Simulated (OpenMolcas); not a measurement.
## Run report: Cr³⁺, multiconfigurational calculation

- system: Cr³⁺, among 5 point charges of −2 e at 1.97 Å, trigonal bipyramid (D3h), axial distortion 0.8, whose field is part of the energies.
- method: state-averaged CASSCF, active space 3 electrons in the shell 3d, basis ANO-RCC-VTZP, DKH2 scalar Hamiltonian, spin-orbit coupling by RASSI with atomic mean-field integrals (OpenMolcas)

### Key numbers

| quantity | value |
| --- | --- |
| outcome | converged |
| energy of the lowest spin-free term | −1056.68147 hartree |
| energy of the lowest spin-orbit level | −1056.68220 hartree |
| largest spread among components of a term | 0.0 cm⁻¹ |
| hardware | 1 thread of Arm Neoverse V1, 24 GiB of memory available, shared host |
| wall time | 12 s |

### Notes

Without dynamic correlation the splittings between terms come out too large, often by 20 to 50 %. To bear in mind: point charges lack covalency, field too small at true ligand charges.

### Input file
```
&GATEWAY
Coord
1

Cr 0.0 0.0 0.0
Basis=ANO-RCC-VTZP
Group=NoSym
NoMove
AngMom=0.0 0.0 0.0
AMFI
XField
5 Angstrom 0
1.970000 0.000000 0.000000 -2.000000
-0.985000 1.706070 0.000000 -2.000000
-0.985000 -1.706070 0.000000 -2.000000
0.000000 0.000000 1.576000 -2.000000
0.000000 0.000000 -1.576000 -2.000000
&SEWARD
&RASSCF
FileOrb=start.orb
Symmetry=1
Spin=4
nActEl=3 0 0
Inactive=9
Ras2=5
CIRoot=10 10 1
SDav=10
CIMx=300
Iter=120 100
PrWF=0.3
OrbListing=Nothing
MaxOrb=0
SupSym
1
15 10 11 12 13 14 27 28 29 30 31 32 33 34 35 36
>>> COPY $Project.JobIph JOB001
&RASSCF
FileOrb=start.orb
Symmetry=1
Spin=2
nActEl=3 0 0
Inactive=9
Ras2=5
CIRoot=40 40 1
SDav=40
CIMx=300
Iter=120 100
PrWF=0.3
OrbListing=Nothing
MaxOrb=0
SupSym
1
15 10 11 12 13 14 27 28 29 30 31 32 33 34 35 36
>>> COPY $Project.JobIph JOB002
&RASSI
NrOfJobIphs=2 10 40
1 2 3 4 5 6 7 8 9 10
1 2 3 4 5 6 7 8 9 10 11 12 13 14 15 16 17 18 19 20 21 22 23 24 25 26 27
28 29 30 31 32 33 34 35 36 37 38 39 40
IphNames
JOB001
JOB002
EJob
SpinOrbit
DIPRint=1.0
SOCoupling=1000.0
Subsets=2
Property=9
'ANGMOM' 1 'ANGMOM' 2 'ANGMOM' 3 'MLTPL  1' 1 'MLTPL  1' 2 'MLTPL  1' 3
'AMFI' 1 'AMFI' 2 'AMFI' 3
SOProperty=3
'ANGMOM' 1 'ANGMOM' 2 'ANGMOM' 3
```

The file start.orb holds starting orbitals from an earlier step. A driver script formed the levels outside the program, from RASSI's spin-orbit matrix and the active-space energies, averaged over the components of each term or state.

Launched with:
```bash
OMP_NUM_THREADS=1 MOLCAS_MEM=1689 MOLCAS_PROJECT=a pymolcas a.inp > a.log  # once for each step of the input, in one work folder
```

### Output (extracts)
```
--- SEWARD ---
Basis set label: CR.ANO-RCC...6S5P3D2F1G.

      Electronic valence basis set:
      ------------------
      Associated Effective Charge  24.000000 au
      Associated Actual Charge     24.000000 au
      Nuclear Model: Point charge

      Shell  nPrim  nBasis  Cartesian Spherical Contaminant
         s      21       6        X
         p      15       5        X
         d      10       3                 X
         f       6       2                 X
         g       4       1                 X
                  Relativistic Douglas-Kroll-Hess integrals:
                    - DKH order of Hamiltonian: 2
                    - DKH order of Properties : 0
                  Atomic mean-field integrals
--- RASSCF ---
Wave function specifications:
      -----------------------------

      Number of closed shell electrons          18
      Number of electrons in active shells       3
      Max number of holes in RAS1 space          0
      Max nr of electrons in RAS3 space          0
      Number of inactive orbitals                9
      Number of active orbitals                  5
      Number of secondary orbitals              45
      Spin quantum number                      1.5
      State symmetry                             1
Orbital specifications:
      -----------------------

      Symmetry species                           1
                                                 a
      Frozen orbitals                            0
      Inactive orbitals                          9
      Active orbitals                            5
      RAS1 orbitals                              0
      RAS2 orbitals                              5
      RAS3 orbitals                              0
      Secondary orbitals                        45
      Deleted orbitals                           0
      Number of basis functions                 59
      Number of CSFs                            10
      Number of root(s) required                10
      Iter CI   SX   CI       RASSCF       Energy    max ROT     max BLB   max BLB  Level Ln srch  Step   QN
          iter iter root      energy       change     param      element    value   shift minimum  type update
 Nr of preliminary CI iterations:   1
      Total energies have been shifted. Add                -1000.00 au
        1   1   11    0   -56.38515696    0.00E+00   2.79E-01*   9  23 1 -4.34E-01*  0.00   0.00    SX    NO
        2   1   14    0   -56.60078119   -2.16E-01* -8.85E-02    7  21 1  2.15E-01*  0.00   0.00    SX    NO
        3   1   13    0   -56.61699621   -1.62E-02*  9.02E-02    9  23 1 -8.91E-02*  0.00   0.00    SX    NO
        4   1   14    0   -56.62286975   -5.87E-03*  7.54E-02    7  21 1  5.91E-02*  0.00   0.00    SX    NO
        5   1   13    0   -56.62378489   -9.15E-04*  3.10E-02    8  22 1 -4.04E-02*  0.00   0.53    LS   YES
        6   1   10    0   -56.62732593   -3.54E-03* -9.14E-03   11  28 1  3.14E-03*  0.00   1.14    QN   YES
        7   1   10    0   -56.62741667   -9.07E-05*  1.70E-03   11  33 1 -1.40E-03*  0.00   0.81    QN   YES
        8   1    9    0   -56.62742326   -6.59E-06*  3.16E-04    7  21 1  2.47E-04*  0.00   0.95    QN   YES
        9   1    8    0   -56.62742336   -9.92E-08* -1.02E-04   10  32 1  5.14E-05   0.00   0.75    QN   YES
       10   1    6    0   -56.62742338   -1.67E-08* -9.11E-06    9  23 1 -9.73E-06   0.00   0.96    QN   YES
       11   1    4    0   -56.62742338   -1.74E-10   2.39E-06    8  22 1  2.46E-06   0.00   0.87    QN   YES
      Convergence after 11 iterations
       12   1    4    0   -56.62742338   -8.19E-12   2.39E-06    7  21 1  3.43E-07   0.00   0.87    QN   YES
      Natural orbitals and occupation numbers for root  1
      sym 1:   0.922766   0.922766   0.077234   0.077234   1.000000
      Natural orbitals and occupation numbers for root  2
      sym 1:   0.922766   0.077234   0.077234   0.922766   1.000000
      Natural orbitals and occupation numbers for root  3
      sym 1:   0.000000   1.000000   0.000000   1.000000   1.000000
::    RASSCF root number  1 Total energy:  -1056.68146817
::    RASSCF root number  2 Total energy:  -1056.68146817
::    RASSCF root number  3 Total energy:  -1056.67721848
::    RASSCF root number  4 Total energy:  -1056.67721848
::    RASSCF root number  5 Total energy:  -1056.65007002
::    RASSCF root number  6 Total energy:  -1056.62171638
::    RASSCF root number  7 Total energy:  -1056.62171638
::    RASSCF root number  8 Total energy:  -1056.57393616
::    RASSCF root number  9 Total energy:  -1056.57393616
::    RASSCF root number 10 Total energy:  -1056.51548535
--- RASSCF ---
Wave function specifications:
      -----------------------------

      Number of closed shell electrons          18
      Number of electrons in active shells       3
      Max number of holes in RAS1 space          0
      Max nr of electrons in RAS3 space          0
      Number of inactive orbitals                9
      Number of active orbitals                  5
      Number of secondary orbitals              45
      Spin quantum number                      0.5
      State symmetry                             1
Orbital specifications:
      -----------------------

      Symmetry species                           1
                                                 a
      Frozen orbitals                            0
      Inactive orbitals                          9
      Active orbitals                            5
      RAS1 orbitals                              0
      RAS2 orbitals                              5
      RAS3 orbitals                              0
      Secondary orbitals                        45
      Deleted orbitals                           0
      Number of basis functions                 59
      Number of CSFs                            40
      Number of root(s) required                40
      Iter CI   SX   CI       RASSCF       Energy    max ROT     max BLB   max BLB  Level Ln srch  Step   QN
          iter iter root      energy       change     param      element    value   shift minimum  type update
 Nr of preliminary CI iterations:   1
      Total energies have been shifted. Add                -1000.00 au
        1   1   10    0   -56.51203394    0.00E+00  -3.27E-02   11  28 1 -1.24E-02*  0.00   0.00    SX    NO
        2   1   12    0   -56.51262051   -5.87E-04* -2.19E-02    7  21 1 -1.72E-02*  0.00   0.00    SX    NO
        3   1   12    0   -56.51283059   -2.10E-04*  1.72E-02    7  21 1  1.16E-02*  0.00   0.00    SX    NO
        4   1   12    0   -56.51292712   -9.65E-05*  1.34E-02    7  21 1 -9.38E-03*  0.00   0.00    SX    NO
        5   1   12    0   -56.51299597   -6.89E-05* -5.65E-03    7  21 1  7.30E-03*  0.00   0.57    LS   YES
        6   1    9    0   -56.51309092   -9.49E-05* -9.70E-05    9  23 1  2.69E-04*  0.00   1.02    QN   YES
        7   1    7    0   -56.51309098   -6.29E-08*  2.05E-05    7  21 1 -2.36E-05   0.00   0.94    QN   YES
        8   1    5    0   -56.51309098   -1.10E-09   4.92E-06   11  33 1  2.89E-06   0.00   0.85    QN   YES
      Convergence after  8 iterations
        9   1    5    0   -56.51309098   -4.21E-11   4.92E-06    9  23 1  2.14E-07   0.00   0.85    QN   YES
      Natural orbitals and occupation numbers for root  1
      sym 1:   1.000000   0.500000  -0.000000   0.500000   1.000000
      Natural orbitals and occupation numbers for root  2
      sym 1:   1.000000   0.500000  -0.000000   0.500000   1.000000
      Natural orbitals and occupation numbers for root  3
      sym 1:   0.346850   0.656667   0.052132   0.656667   1.287685
::    RASSCF root number  1 Total energy:  -1056.60675158
::    RASSCF root number  2 Total energy:  -1056.60675158
::    RASSCF root number  3 Total energy:  -1056.59885972
::    RASSCF root number  4 Total energy:  -1056.59885972
::    RASSCF root number  5 Total energy:  -1056.59753314
::    RASSCF root number  6 Total energy:  -1056.59753314
::    RASSCF root number  7 Total energy:  -1056.59362411
::    RASSCF root number  8 Total energy:  -1056.59362411
::    RASSCF root number  9 Total energy:  -1056.59298348
::    RASSCF root number 10 Total energy:  -1056.59298348
::    RASSCF root number 11 Total energy:  -1056.58464254
::    RASSCF root number 12 Total energy:  -1056.58464254
::    RASSCF root number 13 Total energy:  -1056.57749924
::    RASSCF root number 14 Total energy:  -1056.56764123
::    RASSCF root number 15 Total energy:  -1056.56612923
::    RASSCF root number 16 Total energy:  -1056.56612923
::    RASSCF root number 17 Total energy:  -1056.55723787
::    RASSCF root number 18 Total energy:  -1056.55723787
::    RASSCF root number 19 Total energy:  -1056.54630724
::    RASSCF root number 20 Total energy:  -1056.52561343
::    RASSCF root number 21 Total energy:  -1056.52440917
::    RASSCF root number 22 Total energy:  -1056.52440917
::    RASSCF root number 23 Total energy:  -1056.52332384
::    RASSCF root number 24 Total energy:  -1056.52332384
::    RASSCF root number 25 Total energy:  -1056.50451100
::    RASSCF root number 26 Total energy:  -1056.50451100
::    RASSCF root number 27 Total energy:  -1056.50215807
::    RASSCF root number 28 Total energy:  -1056.50215807
::    RASSCF root number 29 Total energy:  -1056.46472135
::    RASSCF root number 30 Total energy:  -1056.46472135
--- RASSI ---
SPIN-FREE ENERGIES:
  (Shifted by EMIN (a.u.) =      -1056.6814681689)

 SF State       Relative EMIN(au)   Rel lowest level(eV)    D:o, cm**(-1)      L_eff

     1             0.0000000000        0.0000000000              0.0000         2.7
     2             0.0000000000        0.0000000000              0.0000         2.7
     3             0.0042496848        0.1156398146            932.6980         3.0
     4             0.0042496858        0.1156398424            932.6982         3.0
     5             0.0313981447        0.8543870427           6891.0962         2.9
     6             0.0597517925        1.6259291042          13114.0026         3.0
     7             0.0597517925        1.6259291042          13114.0026         3.0
    11             0.0747165913        2.0331420243          16398.3963         5.0
    12             0.0747165913        2.0331420243          16398.3963         5.0
    13             0.0826084490        2.2478904124          18130.4589         4.1
    14             0.0826084501        2.2478904428          18130.4591         4.1
    15             0.0839350328        2.2839885976          18421.6104         4.1
    16             0.0839350328        2.2839885976          18421.6104         4.1
    17             0.0878440633        2.3903587359          19279.5434         2.6
    18             0.0878440633        2.3903587359          19279.5434         2.6
    19             0.0884846902        2.4077910828          19420.1448         4.1
    20             0.0884846902        2.4077910828          19420.1448         4.1
    21             0.0968256297        2.6347596088          21250.7694         3.7
    22             0.0968256297        2.6347596088          21250.7694         3.7
    23             0.1039689281        2.8291386605          22818.5422         3.7
     9             0.1075320039        2.9260948932          23600.5469         1.6
     8             0.1075320039        2.9260948932          23600.5469         1.6
    24             0.1138269347        3.0973886842          24982.1245         2.2
    25             0.1153389419        3.1385324973          25313.9718         3.0
    26             0.1153389419        3.1385324973          25313.9718         3.0
    27             0.1242302945        3.3804785263          27265.3981         4.9
    28             0.1242302945        3.3804785263          27265.3981         4.9
    29             0.1351609309        3.6779162970          29664.3955         2.4
    30             0.1558547399        4.2410235264          34206.1616         4.2
    31             0.1570589940        4.2737929496          34470.4648         3.4
    32             0.1570589940        4.2737929496          34470.4648         3.4
    33             0.1581443253        4.3033263181          34708.6675         4.7
    34             0.1581443253        4.3033263181          34708.6675         4.7
    10             0.1659828175        4.5166225562          36429.0177         1.2
    35             0.1769571696        4.8152498910          38837.6096         3.2
    36             0.1769571696        4.8152498910          38837.6096         3.2
    37             0.1793100963        4.8792762872          39354.0173         4.1
    38             0.1793100963        4.8792762872          39354.0173         4.1
    39             0.2167468239        5.8979815419          47570.4293         3.3
    40             0.2167468239        5.8979815419          47570.4293         3.3
Eigenvalues of complex Hamiltonian:
   -----------------------------------
  (Shifted by EMIN (a.u.) =      -1056.6814681689)

 SO State       Relative EMIN(au)   Rel lowest level(eV)    D:o, cm**(-1)     J-value

     1            -0.0007351337        0.0000000000              0.0000         2.6
     2            -0.0007351337        0.0000000000              0.0000         2.6
     3            -0.0006083028        0.0034512461             27.8362         2.6
     4            -0.0006083028        0.0034512461             27.8362         2.6
     5            -0.0002467641        0.0132892158            107.1848         2.5
     6            -0.0002467641        0.0132892158            107.1848         2.5
     7             0.0003614505        0.0298395778            240.6724         2.4
     8             0.0003614505        0.0298395778            240.6724         2.4
     9             0.0032748621        0.1091175452            880.0924         3.0
    10             0.0032748621        0.1091175452            880.0924         3.0
    11             0.0041372763        0.1325850304           1069.3704         3.3
    12             0.0041372763        0.1325850304           1069.3704         3.3
    13             0.0048551428        0.1521191746           1226.9239         3.2
    14             0.0048551428        0.1521191746           1226.9239         3.2
    15             0.0054501891        0.1683112084           1357.5214         2.6
    16             0.0054501891        0.1683112084           1357.5214         2.6
    17             0.0314040870        0.8745527481           7053.7436         3.2
    18             0.0314040870        0.8745527481           7053.7436         3.2
    19             0.0314459863        0.8756928864           7062.9395         3.5
    20             0.0314459863        0.8756928864           7062.9395         3.5
    21             0.0578228953        1.5934451464          12852.0018         1.7
    22             0.0578228953        1.5934451464          12852.0018         1.7
    23             0.0591115335        1.6285107774          13134.8252         2.1
    24             0.0591115335        1.6285107774          13134.8252         2.1
    25             0.0603352296        1.6618092442          13403.3955         2.1
    26             0.0603352296        1.6618092442          13403.3955         2.1
    27             0.0614992324        1.6934833732          13658.8646         1.7
    28             0.0614992324        1.6934833732          13658.8646         1.7
    29             0.0738752333        2.0302515141          16375.0828         1.9
    30             0.0738752333        2.0302515141          16375.0828         1.9
    31             0.0753423070        2.0701726245          16697.0683         1.9
    32             0.0753423070        2.0701726245          16697.0683         1.9
    33             0.0813952467        2.2348815036          18025.5350         3.3
    34             0.0813952467        2.2348815036          18025.5350         3.3
    35             0.0831592876        2.2828835037          18412.6972         3.6
    36             0.0831592876        2.2828835037          18412.6972         3.6
    37             0.0834294108        2.2902339301          18471.9824         3.0
    38             0.0834294108        2.2902339301          18471.9824         3.0
    39             0.0849029423        2.3303307652          18795.3852         3.5
    40             0.0849029423        2.3303307652          18795.3852         3.5
    41             0.0866086048        2.3767442039          19169.7348         2.3
Weights of the five most important spin-orbit-free states for each spin-orbit state.

 SO State  Total energy (au)           Spin-free states, spin, and weights
 -------------------------------------------------------------------------------------------------------
    1        -0.000735       1 1.5  0.4894    2 1.5  0.4894    3 1.5  0.0091    4 1.5  0.0091    5 1.5  0.0028
    2        -0.000735       1 1.5  0.4894    2 1.5  0.4894    3 1.5  0.0091    4 1.5  0.0091    5 1.5  0.0028
    3        -0.000608       1 1.5  0.4686    2 1.5  0.4686    3 1.5  0.0310    4 1.5  0.0310    5 1.5  0.0003
    4        -0.000608       1 1.5  0.4686    2 1.5  0.4686    3 1.5  0.0310    4 1.5  0.0310    5 1.5  0.0003
    5        -0.000247       2 1.5  0.4578    1 1.5  0.4578    3 1.5  0.0412    4 1.5  0.0412    5 1.5  0.0013
    6        -0.000247       2 1.5  0.4578    1 1.5  0.4578    3 1.5  0.0412    4 1.5  0.0412    5 1.5  0.0013
    7         0.000361       2 1.5  0.4722    1 1.5  0.4722    3 1.5  0.0277    4 1.5  0.0277   13 0.5  0.0001
    8         0.000361       2 1.5  0.4722    1 1.5  0.4722    3 1.5  0.0277    4 1.5  0.0277   13 0.5  0.0001
    9         0.003275       3 1.5  0.4598    4 1.5  0.4598    1 1.5  0.0400    2 1.5  0.0400    5 1.5  0.0002
   10         0.003275       3 1.5  0.4598    4 1.5  0.4598    1 1.5  0.0400    2 1.5  0.0400    5 1.5  0.0002
   11         0.004137       3 1.5  0.4584    4 1.5  0.4584    1 1.5  0.0412    2 1.5  0.0412    6 1.5  0.0001
   12         0.004137       3 1.5  0.4584    4 1.5  0.4584    1 1.5  0.0412    2 1.5  0.0412    6 1.5  0.0001
```

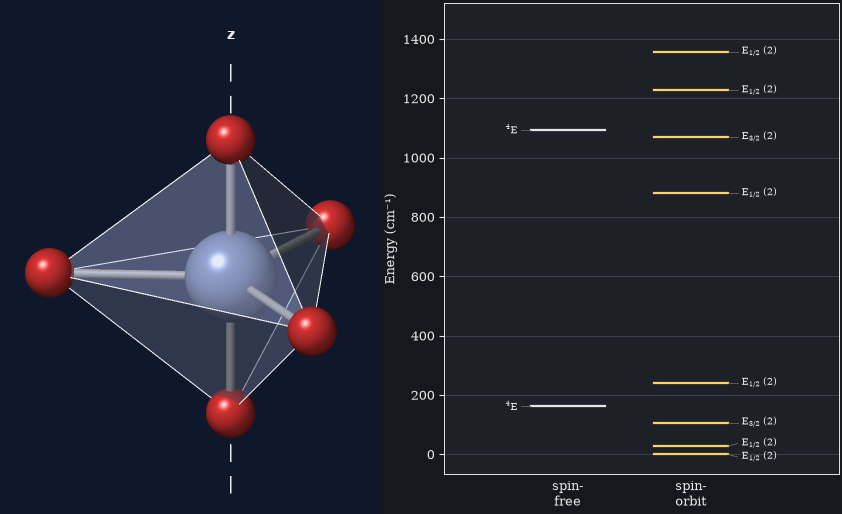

Cr³⁺ (3d³) among 5 point charges of −2 e at 1.97 Å, arranged as: trigonal bipyramid (D3h), axial distortion 0.8, with its levels. Labels give the representation in O, Td, D4 or D3 as the site allows (double group for half-integer spin) where it could be assigned and, in brackets, the degeneracy; spin-free states, where drawn, share the zero of the spin-orbit levels. The ground level is E₁/₂, a Kramers doublet, 100 % from states of spin multiplicity 4. Its principal g values are 2.03, 2.03 and 3.02. The next level lies at 28 cm⁻¹ (E₁/₂). The lowest spin-free state is ⁴E; of the same spin there follows at 933 cm⁻¹ (⁴E) above it.
